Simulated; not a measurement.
Consider FeB$_{2}$.

The calculation's input:

```
crystal:
  lattice:
    - [2.8937204368, 0.0, 0.0]
    - [-1.4468602184, 2.5060354097, 0.0]
    - [0.0, 0.0, 3.2248120466]
  atoms:
    - { symbol: Fe, position: [0.0, 0.0, 0.0], spin: 2.2 }
    - { symbol: B, position: [0.3333333333, 0.6666666667, 0.5] }
    - { symbol: B, position: [0.6666666667, 0.3333333333, 0.5] }
basis:
  ecutwfc: 420
kpoints:
  mp_grid: { grid: [18, 18, 14] }
hamiltonian:
  xc: pbesol
scf:
  occupations: { method: gaussian, width: 0.1 }
output:
  forces: true
  stress: true
  eigenvalues: true
  populations: true
  write_density: true
  write_potential: true
  elf: true
  volumetric_format: npy
magnetization:
  spin_polarized: true
relax:
  adjacent_minimum: "off"
  f_tol: 0.01
  max_steps: 60
  cell: { stress_tol: 0.1 }
```

Run with:

```sh
dft run input.yaml --threads 1 --pin off --max-ram 2560MiB --backend cpu --events-out ev --progress --plain --runs-dir out
```

Below, planes, directions and counts refer to the conventional cell (a = 3.03 Å, b = 3.03 Å, c = 2.65 Å, α = 90.00°, β = 90.00°, γ = 120.00°).

The fields are those of the run's last geometry, not of the input's.

Space group P6/mmm; spin-polarised.

Method: DFT PBEsol, scalar-relativistic, plane waves, PAW.

> What can the converged valence pseudo-density, electron localisation function and spin density tell about the bonding?

B–B (1.75 Å): ρ at the midpoint is about 0.79 e/Å³; the ELF peaks at about 0.80 between the atoms.
Fe–B (2.20 Å): ρ is about 0.47 e/Å³ halfway; the ELF peaks at about 0.60 in the valence shell of B, 0.8 Å from its nucleus, and is about 0.30 at the midpoint (no localised pair shows between them).
The spin density sits on Fe: +0.6 μB in one cell of 3 atoms: parallel moments, as they must be, since the calculation's own cell holds one magnetic site. The cell of the calculation (3 atoms) carries 0.6 μB of net spin moment.

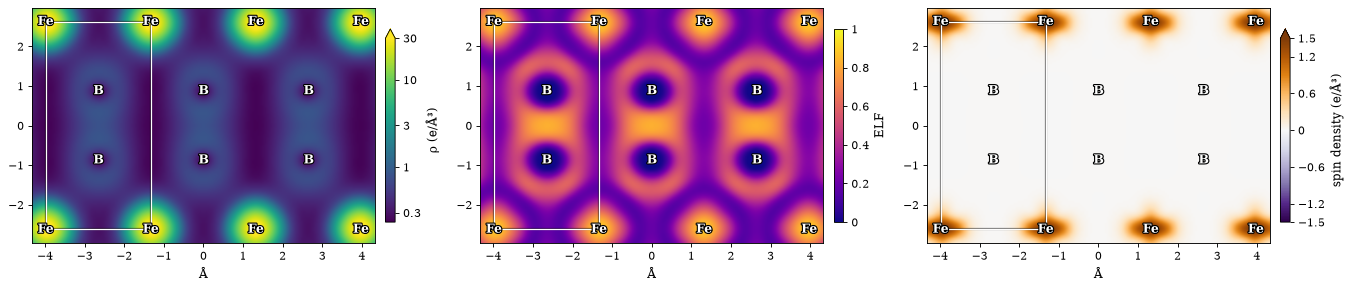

Computed valence pseudo-density, electron localisation function and spin density on the (110) plane of the conventional cell, in this order. 

In a PAW calculation such maps are meaningful between the atoms, not at the nuclei.

Run time: the PBEsol cell relaxation behind this (3 atoms in its input) took 4 min (wall time) on one thread of Arm Neoverse V1, with a peak memory of 0.47 GiB. The host was shared, so the time is rough. The program was a development build.
